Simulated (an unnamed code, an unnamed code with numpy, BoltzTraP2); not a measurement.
# How the level of theory moves the band edges of MgO (Periclase), part 2 of 2

Wanted: gap, extrema and masses of MgO (Periclase) under several levels of theory at one cell.

unnamed code; DFT PBEsol, scalar-relativistic, plane waves, PAW (the session's first sound run).

So far, gap on the ground-state mesh (eV): step 2 (the cell as tabulated, PBEsol) 4.60; step 6 (ground state, r2SCAN) 5.59; step 7 (effective masses, r2SCAN) 5.59; step 8 (self-consistent run, PBE) 4.71; step 9 (effective masses, PBE) 4.71.

The database entry behind the starting cell differs from later determinations by our own check (about 0.1 % long), so it need not match the best structure at ambient conditions.

### Step 10. Ground state, LDA

The same cell under LDA, so that only the level of theory changes.

This step: DFT LDA, scalar-relativistic, plane waves, PAW (unnamed code).

input.yaml reads:

```yaml
crystal:
  lattice:
    - [0.0, 2.1085, 2.1085]
    - [2.1085, 0.0, 2.1085]
    - [2.1085, 2.1085, 0.0]
  atoms:
    - { symbol: Mg, position: [0.0, 0.0, 0.0] }
    - { symbol: O, position: [0.5, 0.5, 0.5] }
kpoints:
  mp_grid: { grid: [10, 10, 10] }
hamiltonian:
  xc: lda
scf:
  occupations: { method: gaussian, width: 0.01 }
output:
  forces: true
  stress: true
  eigenvalues: true
  populations: true
  write_density: true
  write_potential: true
  elf: true
  volumetric_format: npy
```

Command:

```
dft run input.yaml --threads 4 --pin off --max-ram 9216MiB --backend cpu --events-out ev --progress --plain --runs-dir out
```

Numbers of over 12 decimals in the logs are rounded to 6 here.

The log of the run:

```text
[...]
Crystal: 2 atoms, lattice volume = 18.748 Å³
Basis set: ecut = 420 eV, 339 PW (Γ)
Bands: 12, of which v1, the nominal top of the filled ones, is band 8 counted from 1 (7 counted from 0)
Symmetry: 48 space group operations
[...]
k-points: 47 of 1000
[...]
k-point 1: bands = [... 4 lower, -9.1536, 7.0588, 7.6488, 7.6488, 12.9644, 22.0149, 23.4797, 23.4797]
  k-point 2: bands = [... 4 lower, -8.8432, 5.7272, 7.4763, 7.4763, 14.1428, 20.5169, 23.9484, 23.9484]
  k-point 46: bands = [... 4 lower, -7.6004, 4.3591, 5.1690, 5.9598, 18.5162, 19.2390, 19.6827, 23.3280]
--- Löwdin populations: 2 sites ---
  site symbol       q [e]
     0     Mg      8.4791
     1      O      7.3674
  spilling = 0.009594 (of n_electrons = 16.000000)
[key lines of the parts left out:]
SCF converged after 6 iterations
Free energy (F): -2460.049462 eV
Fermi energy:    10.028590 eV
P = ⅓ Tr σ = -6.5670 GPa (-65.670 kbar)
```

Run time: 0.4 s. Hardware: 4 threads of Arm Neoverse V2, shared host; peak memory 0.26 GiB.

Numbers from this step:

| Item | Value |
| --- | --- |
| free energy | -2460.0495 eV |
| pressure | -6.567 GPa |
| energy per atom | -1230.0247 eV |
| gap on the ground-state mesh | 4.623 eV |
| direct gap on the ground-state mesh | 4.623 eV |

Against step 4 (now LDA), the gap on the ground-state mesh goes from 4.99 to 4.62 eV.

### Step 11. Effective masses, LDA

Against step 9, at the same geometry, the functional changes.

input.yaml, the sections that differ from step 10:

```yaml
scf:
  occupations: { method: gaussian, width: 0.01 }
  n_extra_bands: 8
output:
  eigenvalues: true
  eigenstates:
    kpoints:
      - [0.0, 0.0, 0.0]
      - [0.0, 0.002684626, 0.002684626]
      - [0.002684626, 0.0, 0.002684626]
      - [0.002684626, 0.002684626, 0.0]
      - [0.001898317, 0.001898317, 0.003796634]
      - [-0.001898317, 0.001898317, 0.0]
      - [0.001898317, 0.003796634, 0.001898317]
      - [-0.001898317, 0.0, 0.001898317]
      [... 98 more points cut here ...]
checkpoint:
  read: start.run
  write: ck
  compress: false
  write_wavefunctions: false
  write_every: 100000
# crystal, kpoints, hamiltonian: as in step 10
```

The log of the run:

```text
[...]
Crystal: 2 atoms, lattice volume = 18.748 Å³
Basis set: ecut = 420 eV, 339 PW (Γ)
Bands: 16, of which v1, the nominal top of the filled ones, is band 8 counted from 1 (7 counted from 0)
Symmetry: 48 space group operations
[...]
k-points: 47 of 1000
[...]
--- Band table (eV; the first three rows and the last of 47) ---
  k-point 0: bands = [... 4 lower, -9.2665, 7.7173, 7.7173, 7.7173, 12.3398, 23.2439, 23.2439, 23.2439, ... 4 higher]
  k-point 1: bands = [... 4 lower, -9.1536, 7.0588, 7.6488, 7.6488, 12.9644, 22.0149, 23.4797, 23.4797, ... 4 higher]
  k-point 2: bands = [... 4 lower, -8.8432, 5.7272, 7.4763, 7.4763, 14.1428, 20.5169, 23.9484, 23.9484, ... 4 higher]
  k-point 46: bands = [... 4 lower, -7.6004, 4.3591, 5.1690, 5.9598, 18.5162, 19.2390, 19.6827, 23.3280, ... 4 higher]
[key lines of the parts left out:]
SCF converged after 2 iterations
Free energy (F): -2460.049462 eV
Fermi energy:    10.028592 eV
```

Wall time 0.6 s (4 threads); peak memory 0.24 GiB.

This step gave:

| Item | Value |
| --- | --- |
| gap | 4.622 eV |
| least direct gap at the extrema | 4.622 eV |

Principal masses from central differences at 0.008 and 0.03 1/Å; none where several bands meet, where no mass tensor could be fitted or where the gap at the point is too small for a parabola. Band extrema:

| band | point | k1 | k2 | k3 | valleys in the zone | degeneracy | E - E_VBM (eV) | direct gap there (eV) | m1 (m_e) | m2 (m_e) | m3 (m_e) | DOS mass of one valley (m_e) | conductivity mass (m_e) | non-parabolicity (1/eV) |
| --- | --- | --- | --- | --- | --- | --- | --- | --- | --- | --- | --- | --- | --- | --- |
| conduction | Γ | 0 | 0 | 0 | 1 | 1 | 4.622 | 4.622 | 0.346 | 0.346 | 0.346 | 0.346 | 0.346 | - |
| valence | Γ | 0 | 0 | 0 | 1 | 3 | 0 | 4.622 | - | - | - | - | - | - |

The gap goes from 4.60 eV at the first level to 4.62 eV.

### Step 12. The levels side by side

This step: a comparison of the levels above (unnamed code with numpy post-processing).

Conductivity masses. Electrons: from the curvature at the edge. Holes: thermal values at 300 K, over all valleys and branches. CPU times add up the ground-state, band and mass runs of each level on shared hosts; where the first level's ground state is a relaxation, they do not compare like with like.

| level | gap (eV) | VBM | CBM | electron conductivity mass (mₑ) | hole conductivity mass (mₑ) | CPU (s) |
| --- | --- | --- | --- | --- | --- | --- |
| PBEsol, PAW | 4.600 | Γ | Γ | 0.34 | 2.25 | 8 |
| BLYP, PAW | 4.986 | Γ | Γ | 0.364 | 2.33 | 8 |
| r2SCAN, PAW | 5.593 | Γ | Γ | 0.362 | 2.25 | 14 |
| PBE, PAW | 4.709 | Γ | Γ | 0.345 | 2.29 | 8 |
| LDA, PAW | 4.622 | Γ | Γ | 0.346 | 2.24 | 7 |

### Step 13. Summary of results

| Item | Value |
| --- | --- |
| PBEsol, PAW | gap 4.60 eV, Γ to Γ, electron conductivity mass 0.34 mₑ |
| BLYP, PAW | gap 4.99 eV, Γ to Γ, electron conductivity mass 0.364 mₑ |
| r2SCAN, PAW | gap 5.59 eV, Γ to Γ, electron conductivity mass 0.362 mₑ |
| PBE, PAW | gap 4.71 eV, Γ to Γ, electron conductivity mass 0.345 mₑ |
| LDA, PAW | gap 4.62 eV, Γ to Γ, electron conductivity mass 0.346 mₑ |

The electron mass moves less than the gap (0.34 to 0.36 mₑ), so the choice among these levels matters little for it. At the common cell the levels leave pressures from -6.6 to 6.3 GPa; each relaxed on its own would give another gap. Every level here is semilocal, and such functionals tend to give gaps that are too small, so their spread is no measure of the error. All levels share one cell, so the differences come from the level of theory, with the cutoffs and files that go with it.

Calculation against experiment:

| quantity | measured | PBEsol | BLYP | r2SCAN | PBE | LDA |
| --- | --- | --- | --- | --- | --- | --- |
| band gap (least gap) (eV) | 7.83 | 4.60 (-3.23 eV) | 4.99 (-2.84 eV) | 5.59 (-2.24 eV) | 4.71 (-3.12 eV) | 4.62 (-3.21 eV) |

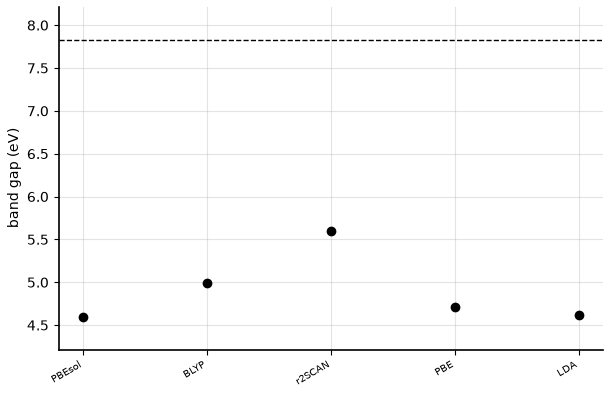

The band gap by level; the dashed line is the measured value.

Measured values from arxiv:0908.1581 (2009).

**Verdict.** For the band gap, of the levels listed nearest comes r2SCAN (-2.24 eV, a clear miss) and farthest PBEsol (-3.23 eV, a clear miss). Local and semilocal functionals usually give gaps below the measured ones. Zero-point and thermal motion shift the measured gap. No cell relaxation is part of this session.

[Launcher and loader lines and one remark on files are left out of these logs.]

[Logs are printed without paths, hosts, clocks, repeated set-up lines and the standing remarks that a program may print on its own settings, such as how far it seeks lower states.]

[Hosts, paths, dates, database ids (printed as entryN), source tags and the programs' standing remarks are cut or masked in the printed files.]
